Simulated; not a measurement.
# Preparing BeH2 (Ibam) as a host crystal, part 2 of 3

Aim: the runs on the perfect crystal BeH2 (Ibam) that a defect calculation needs first.

Plane-wave PAW DFT, PBEsol; single point of the host's primitive cell on a dense mesh (the session's first sound run).

So far: Set-up; Primitive cell on a dense mesh; Self-consistent run.

### 4. Defect free supercell relaxed from its symmetric sites

This cell, the one that will hold the defects, is built from the relaxed host. Its coarser k-points can move the atoms a little, so it is relaxed from the symmetric sites, as the reference for the test of stability.

This step: plane-wave PAW DFT, PBEsol; relaxation of the defect-free supercell from its symmetric sites.

The input, pristine.symmetric/input.yaml:

```yaml
crystal:
  lattice:
    - [0.0, 8.7573595481, 7.5377721599]
    - [3.9933261508, 0.0, 7.5377721599]
    - [3.9933261508, 8.7573595481, 0.0]
  atoms:
    - { symbol: Be, position: [0.125, 0.625, 0.375] }
    - { symbol: Be, position: [0.375, 0.875, 0.625] }
    - { symbol: Be, position: [0.625, 0.125, 0.875] }
    - { symbol: Be, position: [0.875, 0.375, 0.125] }
    - { symbol: Be, position: [0.125, 0.625, 0.875] }
    - { symbol: Be, position: [0.375, 0.875, 0.125] }
    - { symbol: Be, position: [0.625, 0.125, 0.375] }
    - { symbol: Be, position: [0.875, 0.375, 0.625] }
    - { symbol: Be, position: [0.024684115, 0.475315885, 0.6434093855] }
    - { symbol: Be, position: [0.274684115, 0.725315885, 0.8934093855] }
    - { symbol: Be, position: [0.524684115, 0.975315885, 0.1434093855] }
    - { symbol: Be, position: [0.774684115, 0.225315885, 0.3934093855] }
    - { symbol: Be, position: [0.1434093855, 0.3565906145, 0.024684115] }
    - { symbol: Be, position: [0.3934093855, 0.6065906145, 0.274684115] }
    - { symbol: Be, position: [0.6434093855, 0.8565906145, 0.524684115] }
    - { symbol: Be, position: [0.8934093855, 0.1065906145, 0.774684115] }
    - { symbol: Be, position: [0.1065906145, 0.8934093855, 0.225315885] }
    - { symbol: Be, position: [0.3565906145, 0.1434093855, 0.475315885] }
    - { symbol: Be, position: [0.6065906145, 0.3934093855, 0.725315885] }
    - { symbol: Be, position: [0.8565906145, 0.6434093855, 0.975315885] }
    - { symbol: Be, position: [0.225315885, 0.774684115, 0.6065906145] }
    - { symbol: Be, position: [0.475315885, 0.024684115, 0.8565906145] }
    - { symbol: Be, position: [0.725315885, 0.274684115, 0.1065906145] }
    - { symbol: Be, position: [0.975315885, 0.524684115, 0.3565906145] }
    - { symbol: H, position: [0.1619041841, 0.9920911674, 0.2485451344] }
    - { symbol: H, position: [0.4119041841, 0.2420911674, 0.4985451344] }
    - { symbol: H, position: [0.6619041841, 0.4920911674, 0.7485451344] }
    - { symbol: H, position: [0.9119041841, 0.7420911674, 0.9985451344] }
    - { symbol: H, position: [0.0079088326, 0.8380958159, 0.4025404859] }
    - { symbol: H, position: [0.2579088326, 0.0880958159, 0.6525404859] }
    - { symbol: H, position: [0.5079088326, 0.3380958159, 0.9025404859] }
    - { symbol: H, position: [0.7579088326, 0.5880958159, 0.1525404859] }
    - { symbol: H, position: [0.2485451344, 0.5974595141, 0.6619041841] }
    - { symbol: H, position: [0.4985451344, 0.8474595141, 0.9119041841] }
    - { symbol: H, position: [0.7485451344, 0.0974595141, 0.1619041841] }
    - { symbol: H, position: [0.9985451344, 0.3474595141, 0.4119041841] }
    - { symbol: H, position: [0.0974595141, 0.7485451344, 0.9920911674] }
    - { symbol: H, position: [0.3474595141, 0.9985451344, 0.2420911674] }
    - { symbol: H, position: [0.5974595141, 0.2485451344, 0.4920911674] }
    - { symbol: H, position: [0.8474595141, 0.4985451344, 0.7420911674] }
    - { symbol: H, position: [0.2195805147, 0.7804194853, 0.4606903432] }
    - { symbol: H, position: [0.4695805147, 0.0304194853, 0.7106903432] }
    - { symbol: H, position: [0.7195805147, 0.2804194853, 0.9606903432] }
    - { symbol: H, position: [0.9695805147, 0.5304194853, 0.2106903432] }
    - { symbol: H, position: [0.2106903432, 0.2893096568, 0.4695805147] }
    - { symbol: H, position: [0.4606903432, 0.5393096568, 0.7195805147] }
    - { symbol: H, position: [0.7106903432, 0.7893096568, 0.9695805147] }
    - { symbol: H, position: [0.9606903432, 0.0393096568, 0.2195805147] }
    - { symbol: H, position: [0.0304194853, 0.4695805147, 0.7893096568] }
    - { symbol: H, position: [0.2804194853, 0.7195805147, 0.0393096568] }
    - { symbol: H, position: [0.5304194853, 0.9695805147, 0.2893096568] }
    - { symbol: H, position: [0.7804194853, 0.2195805147, 0.5393096568] }
    - { symbol: H, position: [0.0393096568, 0.9606903432, 0.7804194853] }
    - { symbol: H, position: [0.2893096568, 0.2106903432, 0.0304194853] }
    - { symbol: H, position: [0.5393096568, 0.4606903432, 0.2804194853] }
    - { symbol: H, position: [0.7893096568, 0.7106903432, 0.5304194853] }
    - { symbol: H, position: [0.1525404859, 0.5014548656, 0.2579088326] }
    - { symbol: H, position: [0.4025404859, 0.7514548656, 0.5079088326] }
    - { symbol: H, position: [0.6525404859, 0.0014548656, 0.7579088326] }
    - { symbol: H, position: [0.9025404859, 0.2514548656, 0.0079088326] }
    - { symbol: H, position: [0.0014548656, 0.6525404859, 0.5880958159] }
    - { symbol: H, position: [0.2514548656, 0.9025404859, 0.8380958159] }
    - { symbol: H, position: [0.5014548656, 0.1525404859, 0.0880958159] }
    - { symbol: H, position: [0.7514548656, 0.4025404859, 0.3380958159] }
    - { symbol: H, position: [0.2420911674, 0.4119041841, 0.8474595141] }
    - { symbol: H, position: [0.4920911674, 0.6619041841, 0.0974595141] }
    - { symbol: H, position: [0.7420911674, 0.9119041841, 0.3474595141] }
    - { symbol: H, position: [0.9920911674, 0.1619041841, 0.5974595141] }
    - { symbol: H, position: [0.0880958159, 0.2579088326, 0.0014548656] }
    - { symbol: H, position: [0.3380958159, 0.5079088326, 0.2514548656] }
    - { symbol: H, position: [0.5880958159, 0.7579088326, 0.5014548656] }
    - { symbol: H, position: [0.8380958159, 0.0079088326, 0.7514548656] }
basis:
  ecutwfc: 420
  xc_grid: 2
hamiltonian:
  xc: pbesol
kpoints:
  mp_grid: { grid: [1, 1, 1] }
scf:
  occupations: { method: fermi_dirac, width: 0.01 }
  max_iter: 80
output:
  forces: true
relax:
  f_tol: 0.01
  max_steps: 60
  escape_saddle: false
checkpoint:
  write: "../pristine.symmetric.run"
  compress: false
  write_wavefunctions: false
  write_every: 100000
```

Started as:

```console
dft run input.yaml --threads 4 --pin off --max-ram 7536MiB --backend cpu --events-out ev --progress --plain --runs-dir out
```

Numbers of over 12 decimals in the logs are rounded to 6 here.

Output:

```text
[... repeated set-up lines and file paths are left out, and long positions are rounded to six places ...]
[...]
Crystal: 72 atoms, lattice volume = 527.207 Å³
Basis set: ecut = 420 eV, 10305 PW (Γ), exchange–correlation on 160×120×144 points (8 copies of the dense FFT grid, shifted against one another)
Bands: 120, of which v1, the nominal top of the filled ones, is band 48 counted from 1 (47 counted from 0)
Symmetry: 32 space group operations
[...]
k-points: 1
[...]
SCF iter   1: F=—  HF=-2921.026204 eV  |F-HF|=—  |Δ(HF+E_count)|=         —  Δρ=8.46e-3  dr2=2.40e-1  ethr=1.77e-3  ⟨swp⟩=8.0  Hψ=794  notcnv=0  defer=6
[...]
SCF iter   6: F=-2920.967965 eV  HF=-2920.967965 eV  |F-HF|=5.07e-8  |Δ(HF+E_count)|=   1.83e-6  Δρ=2.92e-6  dr2=5.02e-8  ethr=1.86e-9  ⟨swp⟩=2.0  Hψ=226  notcnv=0
SCF 1 converged in 6 iterations: F = -2920.967965 eV  dr2 = 5.02e-8
[...]
relax step   1: F+E_penalty+E_count = -2920.96796525 eV  Δ(F+E_penalty+E_count) = +0.000e0 eV  max|allowed force component| = 1.754e-1 eV/Å  Δτ_max = 0.0000 Å  (6 SCF iters, dr2 threshold 2.50e-6 eV, accepted)
[... the SCF cycles and remarks between the steps are left out from here to the last step ...]
relax step   2: F+E_penalty+E_count = -2921.00172022 eV  Δ(F+E_penalty+E_count) = -3.375e-2 eV  max|allowed force component| = 8.031e-2 eV/Å  Δτ_max = 0.0190 Å  (5 SCF iters, dr2 threshold 1.92e-6 eV, accepted)
relax step   3: F+E_penalty+E_count = -2921.00910675 eV  Δ(F+E_penalty+E_count) = -7.387e-3 eV  max|allowed force component| = 8.346e-3 eV/Å  Δτ_max = 0.0083 Å  (5 SCF iters, dr2 threshold 4.03e-7 eV, accepted)
iter 1 solved again at ethr=3.81e-12 eV; its pass at ethr=3.10e-3 eV (dr2=3.66e-9 eV) is discarded
[...]
SCF iter   2: F=-2921.009107 eV  HF=-2921.009107 eV  |F-HF|=1.06e-9  |Δ(HF+E_count)|=   6.98e-5  Δρ=3.57e-7  dr2=1.03e-9  ethr=3.81e-12  ⟨swp⟩=3.0  Hψ=220  notcnv=0
SCF 4 converged in 2 iterations: F = -2921.009107 eV  dr2 = 1.03e-9
relax step   4: F+E_penalty+E_count = -2921.00910675 eV  Δ(F+E_penalty+E_count) = -4.529e-10 eV  max|allowed force component| = 8.349e-3 eV/Å  Δτ_max = 0.0000 Å  (2 SCF iters, accepted)
SCF converged after 2 iterations
Free energy (F): -2921.009107 eV
[...]
Internal energy: -2921.009107 eV  (E = F + TS)
E sigma→0 (E₀):  -2921.009107 eV
Fermi energy:    1.510192 eV
[...]
--- Forces (eV/Å), atoms counted from 1 ---
  atom   1  Be    -0.00000000     0.00000000     0.00000000
  atom   2  Be     0.00000000    -0.00000000    -0.00000000
  atom   3  Be     0.00000000    -0.00000000     0.00000000
  atom   4  Be    -0.00000000     0.00000000     0.00000000
  atom   5  Be     0.00000000     0.00000000     0.00000000
  atom   6  Be    -0.00000000    -0.00000000     0.00000000
  atom   7  Be     0.00000000     0.00000000    -0.00000000
  atom   8  Be     0.00000000     0.00000000    -0.00000000
  atom   9  Be     0.00713318    -0.00178967    -0.00000000
  atom  10  Be     0.00713318    -0.00178967     0.00000000
  atom  11  Be     0.00713318    -0.00178967    -0.00000000
  atom  12  Be     0.00713318    -0.00178967    -0.00000000
  atom  13  Be    -0.00713318    -0.00178967    -0.00000000
  atom  14  Be    -0.00713318    -0.00178967     0.00000000
  atom  15  Be    -0.00713318    -0.00178967     0.00000000
  atom  16  Be    -0.00713318    -0.00178967    -0.00000000
  atom  17  Be     0.00713318     0.00178967     0.00000000
  atom  18  Be     0.00713318     0.00178967     0.00000000
  atom  19  Be     0.00713318     0.00178967     0.00000000
  atom  20  Be     0.00713318     0.00178967     0.00000000
  atom  21  Be    -0.00713318     0.00178967     0.00000000
  atom  22  Be    -0.00713318     0.00178967     0.00000000
  atom  23  Be    -0.00713318     0.00178967     0.00000000
  atom  24  Be    -0.00713318     0.00178967     0.00000000
  atom  25  H      0.00026127    -0.00064510    -0.00168886
  atom  26  H      0.00026127    -0.00064510    -0.00168886
  atom  27  H      0.00026127    -0.00064510    -0.00168886
  atom  28  H      0.00026127    -0.00064510    -0.00168886
  atom  29  H      0.00026127    -0.00064510     0.00168886
  atom  30  H      0.00026127    -0.00064510     0.00168886
  atom  31  H      0.00026127    -0.00064510     0.00168886
  atom  32  H      0.00026127    -0.00064510     0.00168886
  atom  33  H     -0.00026127    -0.00064510     0.00168886
  atom  34  H     -0.00026127    -0.00064510     0.00168886
  atom  35  H     -0.00026127    -0.00064510     0.00168886
  atom  36  H     -0.00026127    -0.00064510     0.00168886
  atom  37  H      0.00026127     0.00064510     0.00168886
  atom  38  H      0.00026127     0.00064510     0.00168886
  atom  39  H      0.00026127     0.00064510     0.00168886
  atom  40  H      0.00026127     0.00064510     0.00168886
[...]
atom  61  H      0.00026127     0.00064510    -0.00168886
  atom  62  H      0.00026127     0.00064510    -0.00168886
  atom  63  H      0.00026127     0.00064510    -0.00168886
  atom  64  H      0.00026127     0.00064510    -0.00168886
  atom  65  H     -0.00026127     0.00064510    -0.00168886
  atom  66  H     -0.00026127     0.00064510    -0.00168886
  atom  67  H     -0.00026127     0.00064510    -0.00168886
  atom  68  H     -0.00026127     0.00064510    -0.00168886
  atom  69  H     -0.00026127     0.00064510     0.00168886
  atom  70  H     -0.00026127     0.00064510     0.00168886
  atom  71  H     -0.00026127     0.00064510     0.00168886
  atom  72  H     -0.00026127     0.00064510     0.00168886
  max |Σ_I F_I| component: 1.40e-17 eV/Å
--- Relaxed structure (4 steps of the walk, 4 accepted, 0 SCFs on fresh bases) ---
  F+E_penalty+E_count = -2921.00910675 eV   max|allowed force component| = 8.349e-3 eV/Å
  atoms:
    - { symbol: Be, position: [0.125, 0.625, 0.375] }
    - { symbol: Be, position: [0.375, 0.875, 0.625] }
    - { symbol: Be, position: [0.625, 0.125, 0.875] }
    - { symbol: Be, position: [0.875, 0.375, 0.125] }
    - { symbol: Be, position: [0.125, 0.625, 0.875] }
    - { symbol: Be, position: [0.375, 0.875, 0.125] }
    - { symbol: Be, position: [0.625, 0.125, 0.375] }
    - { symbol: Be, position: [0.875, 0.375, 0.625] }
    - { symbol: Be, position: [0.027485, 0.472515, 0.640318] }
    - { symbol: Be, position: [0.277485, 0.722515, 0.890318] }
    - { symbol: Be, position: [0.527485, 0.972515, 0.140318] }
    - { symbol: Be, position: [0.777485, 0.222515, 0.390318] }
    - { symbol: Be, position: [0.140318, 0.359682, 0.027485] }
    - { symbol: Be, position: [0.390318, 0.609682, 0.277485] }
    - { symbol: Be, position: [0.640318, 0.859682, 0.527485] }
    - { symbol: Be, position: [0.890318, 0.109682, 0.777485] }
    - { symbol: Be, position: [0.109682, 0.890318, 0.222515] }
    - { symbol: Be, position: [0.359682, 0.140318, 0.472515] }
    - { symbol: Be, position: [0.609682, 0.390318, 0.722515] }
    - { symbol: Be, position: [0.859682, 0.640318, 0.972515] }
    - { symbol: Be, position: [0.222515, 0.777485, 0.609682] }
    - { symbol: Be, position: [0.472515, 0.027485, 0.859682] }
    - { symbol: Be, position: [0.722515, 0.277485, 0.109682] }
    - { symbol: Be, position: [0.972515, 0.527485, 0.359682] }
    - { symbol: H, position: [0.162964, 0.990491, 0.246938] }
    - { symbol: H, position: [0.412964, 0.240491, 0.496938] }
    - { symbol: H, position: [0.662964, 0.490491, 0.746938] }
    - { symbol: H, position: [0.912964, 0.740491, 0.996938] }
    - { symbol: H, position: [0.009509, 0.837036, 0.400393] }
    - { symbol: H, position: [0.259509, 0.087036, 0.650393] }
    - { symbol: H, position: [0.509509, 0.337036, 0.900393] }
    - { symbol: H, position: [0.759509, 0.587036, 0.150393] }
    - { symbol: H, position: [0.246938, 0.599607, 0.662964] }
    - { symbol: H, position: [0.496938, 0.849607, 0.912964] }
    - { symbol: H, position: [0.746938, 0.099607, 0.162964] }
    - { symbol: H, position: [0.996938, 0.349607, 0.412964] }
    - { symbol: H, position: [0.099607, 0.746938, 0.990491] }
    - { symbol: H, position: [0.349607, 0.996938, 0.240491] }
    - { symbol: H, position: [0.599607, 0.246938, 0.490491] }
    - { symbol: H, position: [0.849607, 0.496938, 0.740491] }
    - { symbol: H, position: [0.219925, 0.780075, 0.461508] }
    - { symbol: H, position: [0.469925, 0.030075, 0.711508] }
    - { symbol: H, position: [0.719925, 0.280075, 0.961508] }
    - { symbol: H, position: [0.969925, 0.530075, 0.211508] }
    - { symbol: H, position: [0.211508, 0.288492, 0.469925] }
    - { symbol: H, position: [0.461508, 0.538492, 0.719925] }
    - { symbol: H, position: [0.711508, 0.788492, 0.969925] }
    - { symbol: H, position: [0.961508, 0.038492, 0.219925] }
    - { symbol: H, position: [0.030075, 0.469925, 0.788492] }
    - { symbol: H, position: [0.280075, 0.719925, 0.038492] }
    - { symbol: H, position: [0.530075, 0.969925, 0.288492] }
    - { symbol: H, position: [0.780075, 0.219925, 0.538492] }
    - { symbol: H, position: [0.038492, 0.961508, 0.780075] }
    - { symbol: H, position: [0.288492, 0.211508, 0.030075] }
    - { symbol: H, position: [0.538492, 0.461508, 0.280075] }
    - { symbol: H, position: [0.788492, 0.711508, 0.530075] }
    - { symbol: H, position: [0.150393, 0.503062, 0.259509] }
    - { symbol: H, position: [0.400393, 0.753062, 0.509509] }
    - { symbol: H, position: [0.650393, 0.003062, 0.759509] }
    - { symbol: H, position: [0.900393, 0.253062, 0.009509] }
    - { symbol: H, position: [0.003062, 0.650393, 0.587036] }
    - { symbol: H, position: [0.253062, 0.900393, 0.837036] }
    - { symbol: H, position: [0.503062, 0.150393, 0.087036] }
    - { symbol: H, position: [0.753062, 0.400393, 0.337036] }
    - { symbol: H, position: [0.240491, 0.412964, 0.849607] }
    - { symbol: H, position: [0.490491, 0.662964, 0.099607] }
    - { symbol: H, position: [0.740491, 0.912964, 0.349607] }
    - { symbol: H, position: [0.990491, 0.162964, 0.599607] }
    - { symbol: H, position: [0.087036, 0.259509, 0.003062] }
    - { symbol: H, position: [0.337036, 0.509509, 0.253062] }
    - { symbol: H, position: [0.587036, 0.759509, 0.503062] }
    - { symbol: H, position: [0.837036, 0.009509, 0.753062] }
```

Run time: 2.9 s. Hardware: 4 threads of Intel Xeon 6975P-C (Granite Rapids), shared host; peak memory 0.67 GiB.

Step by step:

```csv
step,energy less that of the first step (eV),largest force component (eV/Å)
1,0.0000,0.1754
2,-0.0338,0.0803
3,-0.0411,0.0083
4,-0.0411,0.0083
```

Forces are held to the 32 operations that the run works with; a distortion that breaks them can't arise in this run.

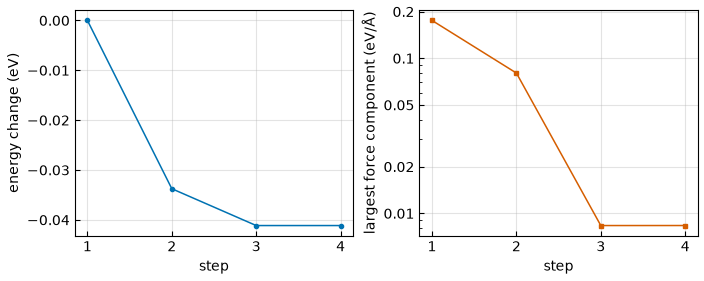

Energy and largest force along the relaxation.

The atoms that moved most (Å):

```csv
atom,dx,dy,dz,length
Be20,-0.024,0.003,0.000,0.024
Be10,-0.024,-0.003,0.000,0.024
Be18,-0.024,0.003,0.000,0.024
Be12,-0.024,-0.003,0.000,0.024
Be21,0.024,0.003,0.000,0.024
Be13,0.024,-0.003,0.000,0.024
Be23,0.024,0.003,0.000,0.024
Be22,0.024,0.003,0.000,0.024
```

The relaxation ends 0.6 meV an atom lower, with a largest force component of 0.0083 eV/Å.

(Part 2 of 3 ends here.)

[Logs are printed without paths, hosts, clocks, repeated set-up lines and the standing remarks that a program may print on its own settings, such as how far it seeks lower states.]

[Hosts, paths, dates, database ids (printed as entryN), source tags and the programs' standing remarks are cut or masked in the printed files.]

[Runs of the host that timed out are not shown.]

[For some hosts the program warned that the k-mesh of the response run may be too coarse for force constants and the static dielectric constant; such warnings are not always shown.]
